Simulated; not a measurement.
# Electron–phonon scattering in BaAs2Pd2 (P4/mmm)

The plan: relax BaAs2Pd2 (P4/mmm), check its phonons, and, if the lattice is stable, compute its Eliashberg function and ρ(T).

Method: DFT PBEsol, scalar-relativistic, plane waves, PAW.

The experiments to compare with:

“Superconducting and Normal State Properties of APd2As2 (A = Ca, Sr, Ba) Single Crystals” (2013, arxiv:1304.7148) reports for BaPd2As2, by low-temperature heat capacity (PdAs flux-grown single crystal): Sommerfeld coefficient γ (normal-state gamma per mol formula unit) 4.79 ± 0.02 mJ/(mol K²).

Report form: the programs' logs are mostly left out.

**1. The structure**

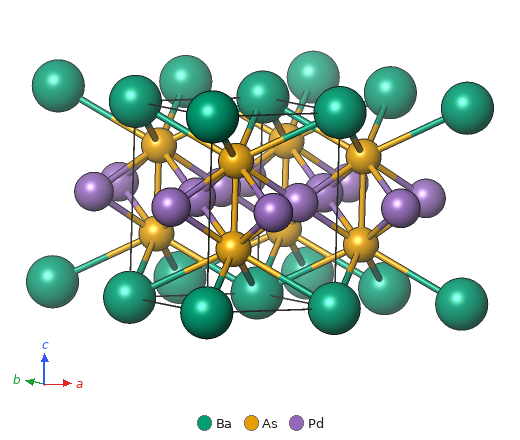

The starting structure, seen slightly off an axis (barium teal, arsenic orange, palladium purple). 2×2×1 cells are drawn. Some periodic images of atoms are drawn too.

**2. Quick single point**

One cheap point first: pressure, gap and cost.

File input.yaml:

```yaml
crystal:
  lattice:
    - [4.37614244, 0.0, 0.0]
    - [0.0, 4.37614244, 0.0]
    - [0.0, 0.0, 5.78547594]
  atoms:
    - { symbol: Ba, position: [0.0, 0.0, 0.0] }
    - { symbol: As, position: [0.5, 0.5, 0.72470684] }
    - { symbol: As, position: [0.5, 0.5, 0.27529316] }
    - { symbol: Pd, position: [0.5, 0.0, 0.5] }
    - { symbol: Pd, position: [0.0, 0.5, 0.5] }
kpoints:
  mp_grid: { grid: [4, 4, 4] }
hamiltonian:
  xc: pbesol
scf:
  occupations: { method: gaussian, width: 0.1 }
output:
  forces: true
  stress: true
  eigenvalues: true
```

Started as:

```
$ dft run input.yaml --threads 16 --pin off --max-ram 61440MiB --backend cuda --events-out ev --progress --plain --runs-dir out --max-vram 78GiB
```

The job ended after 1.3 s (1 × NVIDIA GB200 with 16 threads of Arm Neoverse V2, shared host; peak memory 1 GiB; 3.9 s of CPU time).

Numbers from this step:

| Quantity | Value |
| --- | --- |
| pressure | -1.669 GPa |
| volume per atom | 22.16 Å³/atom |
| metallic on mesh | yes |
| gap on the k-mesh | 0 eV |

The start is at -1.7 GPa on this mesh and has no gap.

**3. Relaxation**

The structure is brought to rest under this functional.

input.yaml, as its differences from that of step 2:

```diff
@@ -12,3 +12,3 @@
 kpoints:
-  mp_grid: { grid: [4, 4, 4] }
+  mp_grid: { grid: [6, 6, 4] }
 hamiltonian:
@@ -21 +21,6 @@
   eigenvalues: true
+relax:
+  adjacent_minimum: "off"
+  f_tol: 0.005
+  max_steps: 80
+  cell: { stress_tol: 0.05 }
```

Run time: 10 s. Hardware: 1 × NVIDIA GB200 with 16 threads; peak memory 1.1 GiB.

Step by step:

| step | energy less that of the first step (eV) | largest force component (eV/Å) | pressure (GPa) | volume (Å³) |
| --- | --- | --- | --- | --- |
| 1 | 0.0000 | 0.4070 | -1.81 | 110.80 |
| 2 | -0.0619 | 0.1952 | 0.91 | 105.12 |
| 3 | -0.0658 | 0.0563 | 0.13 | 105.69 |
| 4 | -0.0667 | 0.0124 | -0.04 | 105.57 |
| 5 | -0.0679 | 0.0032 | -0.11 | 105.09 |
| 6 | -0.0680 | 0.0130 | 0.00 | 104.61 |
| 7 | -0.0681 | 0.0000 | 0.00 | 104.74 |
| 8 | -0.0671 | 0.0002 | 0.01 | 104.74 |

The log counts 1 steps on a newly chosen plane-wave basis, not all of them marked here; energy and pressure can jump at such steps.

Forces are held to the 16 operations that the run works with; a distortion that breaks them can't arise in this run.

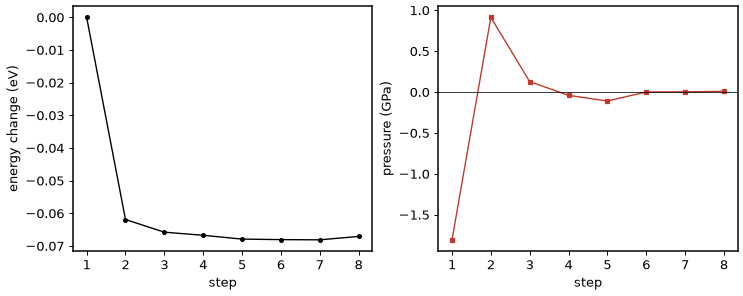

Energy and pressure along the relaxation.

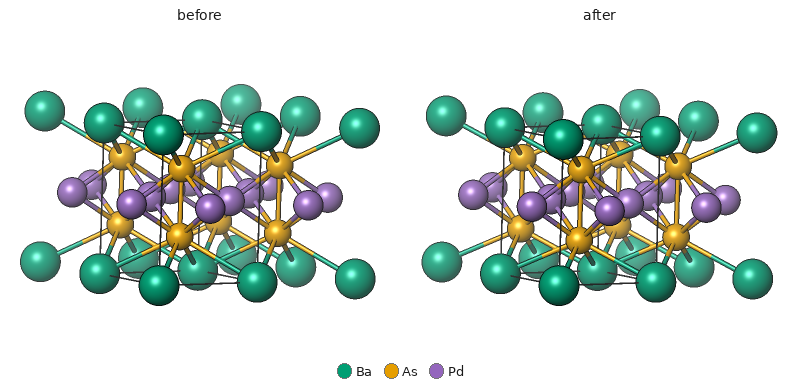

The structure before and after the relaxation, drawn at the same scale.

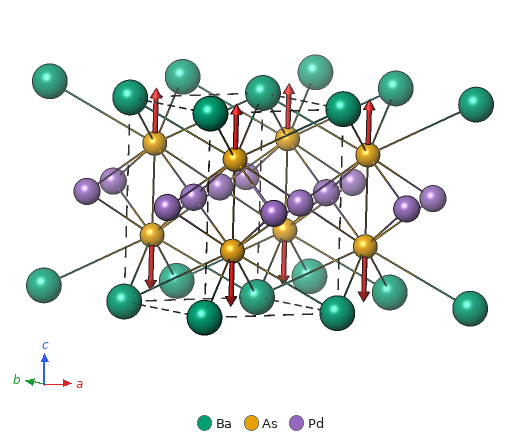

Displacements in the relaxation, exaggerated, measured against the changing cell; the longest in the cell stands for 0.10 Å. 2×2×1 cells are drawn. Some periodic images of atoms are drawn too.

| conventional cell, symmetrised | before | after | change |
| --- | --- | --- | --- |
| a (Å) | 4.376 | 4.321 | -1.3 % |
| b (Å) | 4.376 | 4.321 | -1.3 % |
| c (Å) | 5.785 | 5.610 | -3.0 % |
| volume (Å³/atom) | 22.16 | 20.95 | -5.5 % |

The atoms that moved most (Å, as changes of fractional coordinates times the final cell):

| atom | dx | dy | dz | length |
| --- | --- | --- | --- | --- |
| As2 | 0.000 | 0.000 | 0.100 | 0.100 |
| As3 | 0.000 | 0.000 | -0.100 | 0.100 |

Final coordinates:

```xyz
5
Lattice="4.3209 0.0000 0.0000 0.0000 4.3209 0.0000 0.0000 0.0000 5.6100" Properties=species:S:1:pos:R:3 pbc="T T T"
Ba    0.0000    0.0000    0.0000
As    2.1605    2.1605    4.1652
As    2.1605    2.1605    1.4448
Pd    2.1605    0.0000    2.8050
Pd    0.0000    2.1605    2.8050
```

Numbers from this step:

| Item | Value |
| --- | --- |
| pressure | 0.009521 GPa |
| volume per atom | 20.95 Å³/atom |

The largest force is now 2.0e-4 eV/Å and the largest stress component 0.018 GPa.

**4. Tight relaxation**

Residual forces and stress shift phonon frequencies, so the cell is relaxed again, with tight thresholds and the mesh and smearing of this input.

File input.yaml:

```yaml
crystal:
  lattice:
    - [4.3209425467, 0.0, 0.0]
    - [0.0, 4.3209425467, 0.0]
    - [0.0, 0.0, 5.6100238636]
  atoms:
    - { symbol: Ba, position: [0.0, 0.0, 0.0] }
    - { symbol: As, position: [0.5, 0.5, 0.7424542992] }
    - { symbol: As, position: [0.5, 0.5, 0.2575457008] }
    - { symbol: Pd, position: [0.5, 0.0, 0.5] }
    - { symbol: Pd, position: [0.0, 0.5, 0.5] }
kpoints:
  mp_grid: { grid: [6, 6, 6] }
hamiltonian:
  xc: pbesol
scf:
  occupations: { method: methfessel_paxton, width: 0.2 }
output:
  forces: true
  stress: true
  eigenvalues: true
relax:
  adjacent_minimum: "off"
  f_tol: 0.001
  max_steps: 60
  cell: { stress_tol: 0.01 }
```

Wall time 7.2 s (1 × NVIDIA GB200 with 16 threads); peak memory 1.1 GiB; 16 s of CPU time.

Relaxation path:

| step | energy less that of the first step (eV) | largest force component (eV/Å) | pressure (GPa) | volume (Å³) |
| --- | --- | --- | --- | --- |
| 1 | 0.0000 | 0.0957 | 0.06 | 104.74 |
| 2 | -0.0011 | 0.0186 | -0.07 | 105.22 |
| 3 | -0.0013 | 0.0024 | 0.04 | 105.20 |
| 4 | -0.0014 | 0.0023 | -0.02 | 105.39 |
| 5 | -0.0014 | 0.0001 | 0.00 | 105.36 |
| 6 | -0.0015 | 0.0001 | 0.00 | 105.36 |

The log counts 1 steps on a newly chosen plane-wave basis, not all of them marked here; energy and pressure can jump at such steps.

| conventional cell, symmetrised | before | after | change |
| --- | --- | --- | --- |
| a (Å) | 4.321 | 4.324 | +0.1 % |
| b (Å) | 4.321 | 4.324 | +0.1 % |
| c (Å) | 5.610 | 5.636 | +0.5 % |
| volume (Å³/atom) | 20.95 | 21.07 | +0.6 % |

The atoms that moved most (Å, as changes of fractional coordinates times the final cell):

| atom | dx | dy | dz | length |
| --- | --- | --- | --- | --- |
| As2 | 0.000 | 0.000 | -0.017 | 0.017 |
| As3 | 0.000 | 0.000 | 0.017 | 0.017 |

Final coordinates:

```xyz
5
Lattice="4.3237 0.0000 0.0000 0.0000 4.3237 0.0000 0.0000 0.0000 5.6358" Properties=species:S:1:pos:R:3 pbc="T T T"
Ba    0.0000    0.0000    0.0000
As    2.1618    2.1618    4.1676
As    2.1618    2.1618    1.4682
Pd    2.1618    0.0000    2.8179
Pd    0.0000    2.1618    2.8179
```

This step gave:

```yaml
pressure: 1.78e-4 GPa
volume_per_atom: 21.07 Å³/atom
```

The largest force is now 1.1e-4 eV/Å and the largest stress component 0.0012 GPa, small enough for phonons.

**5. Coupling and resistivity: q 2×2×2, k 6×6×6, scattering 12×12×8**

Phonons, couplings and the Boltzmann equation in one run.

File input.yaml:

```yaml
crystal:
  lattice:
    - [4.3236967171, 0.0, 0.0]
    - [0.0, 4.3236967171, 0.0]
    - [0.0, 0.0, 5.6358188877]
  atoms:
    - { symbol: Ba, position: [0.0, 0.0, 0.0] }
    - { symbol: As, position: [0.5, 0.5, 0.7394792331] }
    - { symbol: As, position: [0.5, 0.5, 0.2605207669] }
    - { symbol: Pd, position: [0.5, 0.0, 0.5] }
    - { symbol: Pd, position: [0.0, 0.5, 0.5] }
kpoints:
  mp_grid: { grid: [6, 6, 6] }
hamiltonian:
  xc: pbesol
scf:
  occupations: { method: methfessel_paxton, width: 0.2 }
output:
  eigenvalues: true
phonons:
  method: dfpt
  qmesh: [2, 2, 2]
  temperatures: { t_max: 1000, t_step: 50 }
  qpath:
    path:
      - [[0.0, 0.0, 0.0], [0.0, 0.5, 0.0], [0.5, 0.5, 0.0], [0.0, 0.0, 0.0], [0.0, 0.0, 0.5], [0.0, 0.5, 0.5], [0.5, 0.5, 0.5], [0.0, 0.0, 0.5]]
      - [[0.0, 0.5, 0.0], [0.0, 0.5, 0.5]]
    npoints: 6
  electrical_resistivity:
    mesh: [12, 12, 8]
    temperatures: [20.0, 50.0, 80.0, 100.0, 150.0, 200.0, 273.0, 300.0, 400.0, 500.0, 600.0, 800.0]
  superconductivity: { mesh: [12, 12, 8] }
```

Wall time 42 s (1 × NVIDIA GB200 with 16 threads); peak memory 3.5 GiB; 4.7 min of CPU time.

Numbers from this step:

```
zero-point energy                                                              : 0.1121 eV/cell
share of imaginary modes in the plain interpolation between solved wavevectors : 0
highest frequency, solved or plainly interpolated                              : 232.1 cm⁻¹
Debye temperature (second moment)                                              : 246 K
resistivity at 300 K                                                           : 54.94 μΩ cm, mean of the axes
coupling constant λ                                                            : 0.6985
density of states at the Fermi level                                           : 0.7896 states/eV a spin and cell
log mean phonon energy ħω_log                                                  : 9.116 meV
transport coupling constant λ_tr                                               : 0.6064, 0.6064, 0.6282 (xx, yy, zz)
Drude plasma energy                                                            : 4.503, 4.503, 2.747 eV (xx, yy, zz)
resistivity times mean free path                                               : 17.02, 17.02, 48.35 × 10⁻¹⁶ Ω m² (xx, yy, zz)
second-moment phonon energy ħω₂                                                : 12.00 meV
```

Resistivity, by row:

| T (K) | ρ_xx (μΩ cm) | ρ_yy | ρ_zz | ρ by Ziman's lowest order, mean | ρ by relaxation times, mean | within 2 % of the coarser mesh |
| --- | --- | --- | --- | --- | --- | --- |
| 20 | 0.2712 | 0.2712 | 0.8101 | 0.7748 | 0.4599 | no |
| 50 | 3.182 | 3.182 | 9.262 | 6.05 | 5.202 | no |
| 80 | 6.938 | 6.938 | 19.97 | 12.36 | 11.3 | no |
| 100 | 9.483 | 9.483 | 27.17 | 16.6 | 15.41 | no |
| 150 | 15.73 | 15.73 | 44.75 | 27.09 | 25.49 | no |
| 200 | 21.9 | 21.9 | 61.99 | 37.49 | 35.4 | no |
| 273 | 30.92 | 30.92 | 87.01 | 52.79 | 49.82 | no |
| 300 | 34.28 | 34.28 | 96.27 | 58.55 | 55.17 | no |
| 400 | 46.95 | 46.95 | 130.8 | 80.59 | 75.23 | no |
| 500 | 59.89 | 59.89 | 165.3 | 103.7 | 95.48 | no |
| 600 | 72.91 | 72.91 | 198.7 | 127.2 | 115.4 | no |
| 800 | 98.09 | 98.09 | 257 | 172.8 | 152.2 | no |

By its own test the run is not converged in the mesh. λ = 0.699 and 54.9 μΩ cm at 300 K. The run's own test puts 57 % between its two finest meshes on the component of the resistivity at 300 K that moves most, so it is not converged.

(Continued in part 2 of 2.)

[Logs are printed without paths, hosts, clocks, repeated set-up lines and the standing remarks that a program may print on its own settings, such as how far it seeks lower states.]

[Hosts, paths, dates, database ids (printed as entryN), source tags and the programs' standing remarks are cut or masked in the printed files.]
